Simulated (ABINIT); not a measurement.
# AlAs (F-43m): a self-consistent loop beyond G0W0, cycle by cycle, part 3 of 3

Wanted: G0W0 and self-consistent gaps of AlAs (F-43m), with the cost of the cycles.

ABINIT 10.8.3; LDA and many-body steps on it, plane waves. Known limits of the many-body steps: not at the basis limit; no spin-orbit coupling; coarse k mesh.

So far. Step 7 (evGW0, cycle 3): Against the cycle before, the gap moves by +0.004 eV. Step 10 (evGW, cycle 1): Against G0W0 in ABINIT (4×4×4 mesh, 231 bands, screening to 244.9 eV, Godby-Needs plasmon pole), the gap moves by +0.213 eV.

## 12. Screening, 4×4×4 mesh, 231 bands, screening to 244.9 eV

This step: RPA screening on LDA from quasiparticle energies, plane waves, norm-conserving pseudopotentials.

Input file run.abi:

```
acell 3*1.0 Angstrom
rprim 
  0.000000000000 2.830400000000 2.830400000000
  2.830400000000 0.000000000000 2.830400000000
  2.830400000000 2.830400000000 -0.000000000000
ntypat 2
znucl 13 33
natom 2
typat 1 2
xred 
  0.000000000000 0.000000000000 0.000000000000
  0.250000000000 0.250000000000 0.250000000000
pp_dirpath "pseudos"
pseudos "Al.upf, As.upf"
ecut 44
ngkpt 4 4 4
nshiftk 1
shiftk 0 0 0
kptopt 1
chksymbreak 0
istwfk *1
occopt 1
irdwfk 1
optdriver 3
nband 231
ecuteps 9
inclvkb 2
awtr 1
symchi 1
irdqps 1
gwcalctyp 10
nqptdm 7
qptdm 
  0.2500000000 0.0000000000 0.0000000000
  0.5000000000 0.0000000000 0.0000000000
  0.2500000000 0.2500000000 0.0000000000
  0.5000000000 0.2500000000 0.0000000000
  -0.2500000000 0.2500000000 0.0000000000
  0.5000000000 0.5000000000 0.0000000000
  -0.2500000000 0.5000000000 0.2500000000
indata_prefix "in"
outdata_prefix "out"
tmpdata_prefix "tmp"
```

Input file mrgscr.stdin:

```
2
merged
q0_SCR
out_SCR
1
```

Run with:

```console
$ OMP_NUM_THREADS=1 mpirun -n 4 abinit run.abi > log; mrgscr < mrgscr.stdin
```

The program printed:

```text
.Version 10.8.3 of ABINIT. v10.8.2 released Aug 2026.

 Symmetries : space group F-4 3 m (#216); Bravais cF (face-center cubic)
[... echo of the input left out ...]
== DATASET  1 ==================================================================
-   mpi_nproc: 4, omp_nthreads: 1 (-1 if OMP is not activated)

--- !DatasetInfo
iteration_state: {dtset: 1, }
dimensions: {natom: 2, nkpt: 8, mband: 231, nsppol: 1, nspinor: 1, nspden: 1, mpw: 4314, }
cutoff_energies: {ecut:  44.0, pawecutdg:  -1.0, }
[...]
q-point number  1        q = ( 0.250000, 0.000000, 0.000000) [r.l.u.]
--------------------------------------------------------------------------------
[... chi0 elements left out ...]
  Average fulfillment of the sum rule on Im[epsilon] for q-point    2 :     69.67  [%]

--------------------------------------------------------------------------------
  q-point number  2        q = ( 0.500000, 0.000000, 0.000000) [r.l.u.]
--------------------------------------------------------------------------------
[... chi0 elements left out ...]
  Average fulfillment of the sum rule on Im[epsilon] for q-point    3 :     65.69  [%]

 [... 5 further q-points ...]
```

Wall time 2.4 min (4 MPI ranks of Arm Neoverse V1, shared host); peak memory 2 GiB.

This step gave:

* plasma frequency: 28.12 eV
* plane waves in the screening matrix: 411

This screening reads the quasiparticle levels of the cycle before.

## 13. evGW, cycle 2

This step: evGW on LDA, plane waves, norm-conserving pseudopotentials.

Edit run.abi of step 12 so:

```diff
@@ -23,12 +23,10 @@
 irdwfk 1
-optdriver 3
+optdriver 4
 nband 231
-ecuteps 9
-inclvkb 2
-awtr 1
-symchi 1
-irdqps 1
 gwcalctyp 10
-nqptdm 7
-qptdm 
+ecutsigx 44
+symsigma 1
+nkptgw 8
+kptgw 
+  0.0000000000 0.0000000000 0.0000000000
   0.2500000000 0.0000000000 0.0000000000
@@ -40,2 +38,15 @@
   -0.2500000000 0.5000000000 0.2500000000
+bdgw 
+  11 17
+  11 17
+  11 17
+  11 17
+  11 17
+  11 17
+  11 17
+  11 17
+ecuteps 9
+irdscr 1
+ppmodel 1
+irdqps 1
 indata_prefix "in"
```

Run with:

```console
$ OMP_NUM_THREADS=1 mpirun -n 4 abinit run.abi > log
```

The program printed:

```text
.Version 10.8.3 of ABINIT. v10.8.2 released Aug 2026.

 Symmetries : space group F-4 3 m (#216); Bravais cF (face-center cubic)
[... echo of the input left out ...]
== DATASET  1 ==================================================================
-   mpi_nproc: 4, omp_nthreads: 1 (-1 if OMP is not activated)

--- !DatasetInfo
iteration_state: {dtset: 1, }
dimensions: {natom: 2, nkpt: 8, mband: 231, nsppol: 1, nspinor: 1, nspden: 1, mpw: 4314, }
cutoff_energies: {ecut:  44.0, pawecutdg:  -1.0, }
[...]
.  kptgw no:  3; Maximum DeltaE = (   0.004   0.000) for band index:  1
[...]
.  kptgw no:  7; Maximum DeltaE = (  -0.003   0.000) for band index:  6
.  kptgw no:  8; Maximum DeltaE = (  -0.001   0.000) for band index:  3

== END DATASET(S) ==============================================================
================================================================================

 -outvars: echo values of variables after computation  --------
           etotal      0.0000000000E+00
            nband         231
             nkpt           8
          spgroup         216
 [... the other variables as echoed above ...]

 Calculation completed.
```

Elapsed: 8.7 min, on 4 MPI ranks; peak memory 2.3 GiB.

This step gave:

```
quasiparticle gap on the mesh                         : 2.109 eV
gap of the density functional on the mesh             : 1.346 eV
k of the valence top                                  : 0, 0, 0
k of the conduction bottom                            : 0.5, 0.5, 0
least direct quasiparticle gap on the computed points : 2.909 eV
```

Against the cycle before, the gap moves by +0.009 eV.

## 14. The runs together

Times are wall times on 4 MPI ranks of Arm Neoverse V1, shared host, good to a factor of about two. A run's time includes the screening step that it read.

| run | mesh | bands | screening cutoff (eV) | DFT gap (eV) | gap on the mesh (eV) | direct (eV) | ε∞ used | time |
| --- | --- | --- | --- | --- | --- | --- | --- | --- |
| G0W0 | 4×4×4 | 231 | 244.9 | 1.346 | 1.887 | 2.666 | 15.78 | 4.1 min |
| evGW0, cycle 1 | 4×4×4 | 231 | 244.9 | 1.346 | 2.035 | 2.892 | 15.78 | 11 min |
| evGW0, cycle 2 | 4×4×4 | 231 | 244.9 | 1.346 | 1.970 | 2.763 | 15.78 | 11 min |
| evGW0, cycle 3 | 4×4×4 | 231 | 244.9 | 1.346 | 1.974 | 2.778 | 15.78 | 11 min |
| evGW, cycle 1 | 4×4×4 | 231 | 244.9 | 1.346 | 2.100 | 2.901 | 12.80 | 11 min |
| evGW, cycle 2 | 4×4×4 | 231 | 244.9 | 1.346 | 2.109 | 2.909 | 12.44 | 11 min |

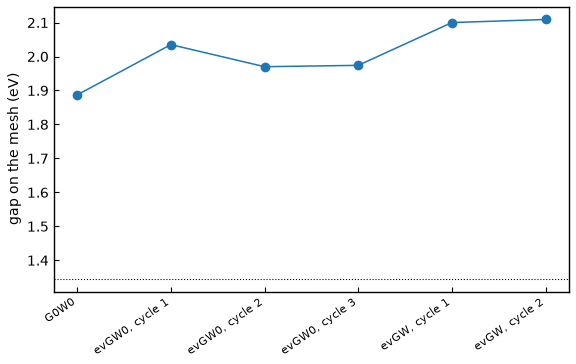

The gap through the cycles; the dotted line is the starting gap.

## 15. Outcome

| Property | Result |
| --- | --- |
| G0W0 | 1.887 eV |
| evGW0, cycle 1 | 2.035 eV |
| evGW0, cycle 2 | 1.970 eV |
| evGW0, cycle 3 | 1.974 eV |
| evGW, cycle 1 | 2.100 eV |
| evGW, cycle 2 | 2.109 eV |
| known limits | not at the basis limit; no spin-orbit coupling; coarse k mesh |

**Reading.** Only the bands that the input lists are updated; the others, empty or deep, keep the functional's energies or take a rigid shift. The evGW loop starts from the last levels of evGW0, so its cycles and time come on top of those. evGW0 ends at 1.97 eV, +0.09 eV from G0W0, after 3 cycles that took 26 min beside the first screening; the last moved the gap by 0.004 eV. evGW ends at 2.11 eV, +0.22 eV from G0W0, after 2 cycles that took 23 min beside the first screening; the last moved the gap by 0.009 eV. The first cycle of evGW0 takes the full correction, without the factor Z, so it overshoots the one-shot value. Against experiment, by evGW, cycle 2: the direct gap of 2.91 eV lies −0.11 eV from the measured 3.018 eV (direct, 300 K, quoted 2023). An exciton line or allowed optical edge lies below the quasiparticle gap by the binding energy; a forbidden edge can push the onset above it. These are gaps on the mesh, at modest bands and cutoff. The calculation has static nuclei and no excitons; a measured gap holds zero-point and thermal motion, which mostly lowers it. Bands and cutoff are finite, so the gap is not at the basis limit. The miss can reach some tenths of an eV and take either sign; the mesh is an error of its own. The 4×4×4 mesh is coarse for this cell, which bears on the long-range parts of exchange and screening. In the updated screening the q = 0 part is built from Kohn-Sham bands under a rigid shift, the other q from the quasiparticle levels. The many-body steps are scalar-relativistic: spin-orbit coupling is not in them.

[Paths, hosts, dates, memory and timing lines, banners, echoed tables and standing remarks are left out of the program output.]

[Logs are printed without paths, hosts, clocks, repeated set-up lines and the standing remarks that a program may print on its own settings, such as how far it seeks lower states.]

[Runs of the session that timed out or met a known fault of the program may be left out.]

[Hosts, paths, dates, database ids (printed as entryN), source tags and the programs' standing remarks are cut or masked in the printed files.]

[G0W0 gaps are taken among the corrected bands and points alone; a level outside them can change the order at an edge.]

[Where the unnamed code stands beside ABINIT at settings called matched, ABINIT's density can come from a denser mesh and the files from another edition; pairs whose starting gaps differed by over 0.03 eV were left out, so agreement reads better than it is.]
